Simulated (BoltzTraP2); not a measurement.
# CdSe: S against the chemical potential

CdSe (space group F4̄3m, No. 216); a = 6.008 Å. Bands from the unnamed code with r²SCAN, interpolated and summed by BoltzTraP2 with a constant relaxation time.

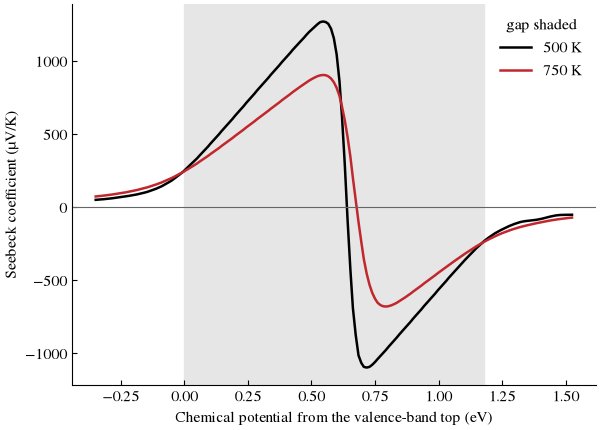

At 500 K S reaches 1270 µV/K on the hole side of the gap and −1097 µV/K on the electron side. It passes through zero at 0.64 eV, where the parts of holes and electrons cancel, close to the middle of the gap. The rule of Goldsmid and Sharp, E_g ≈ 2e|S|T at the largest |S|, gives 1.27 eV; the gap of these bands is 1.18 eV. r²SCAN tends to make gaps too small, and the peaks with them. Spin–orbit coupling is left out; it would split the bands at the edges, which can change the curves for holes most. CdSe usually takes another structure.

Unless a measurement is named, the values are calculated.

Wall times in the study that this comes from, which may hold more runs than are used here (r2SCAN, CdSe, 2 atoms), all on 2 threads of Arm Neoverse V2, shared host:

| program | run | k-mesh | cutoff | dense mesh | wall time |
| --- | --- | --- | --- | --- | --- |
| unnamed code | SCF | 10×10×10 | 500 eV | – | 6.2 s |
| unnamed code | SCF, dense-mesh levels and bands, from a saved state | 10×10×10 | 500 eV | 16×16×16 | 16 s |
| BoltzTraP2 | BoltzTraP2 interpolation and integration | – | – | 16×16×16 | 3.6 s |
